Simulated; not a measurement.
# Relaxation around Ag on the Mg site in MgF₂

Ag on the Mg site in MgF₂, a crystal with space group P4₂/mnm: charge state +1, in a supercell of 72 atoms whose total spin moment was set to 2 μB. The atoms were relaxed with PBEsol.

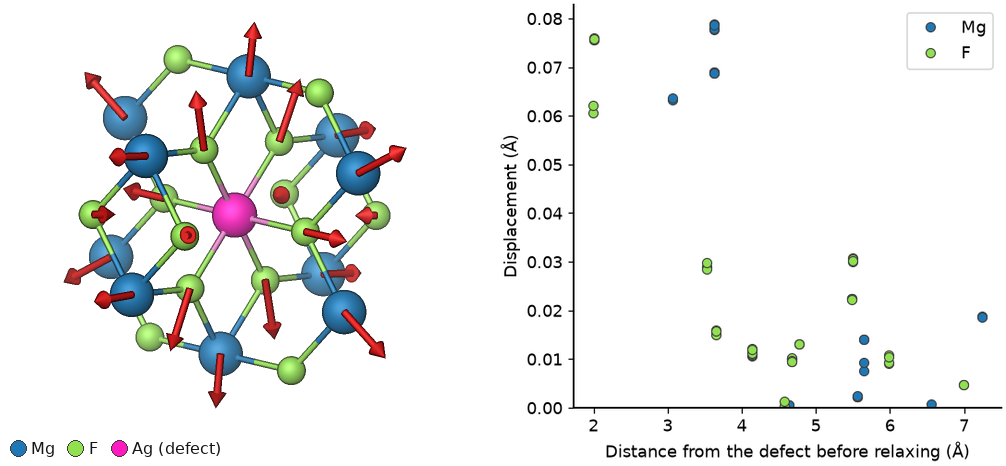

Left: the surroundings of the defect before relaxing, with arrows 19 times as long as the displacements. Right: how far each other atom moves.

The nearest neighbours of the Ag atom are six F. Their distance from it grows from 2.00 to 2.07 Å on average. The largest displacement of another atom is 0.08 Å; beyond 4.6 Å, half the shortest distance between a defect and its periodic image, no atom moves by more than 0.04 Å.

Run time: 2.1 min on 4 threads of Arm Neoverse V1, shared host (relaxation of atoms, PBEsol, spin-polarised, Mg23AgF48, 72 atoms, charge +1, k-mesh 1×1×1, cutoff 420 eV).
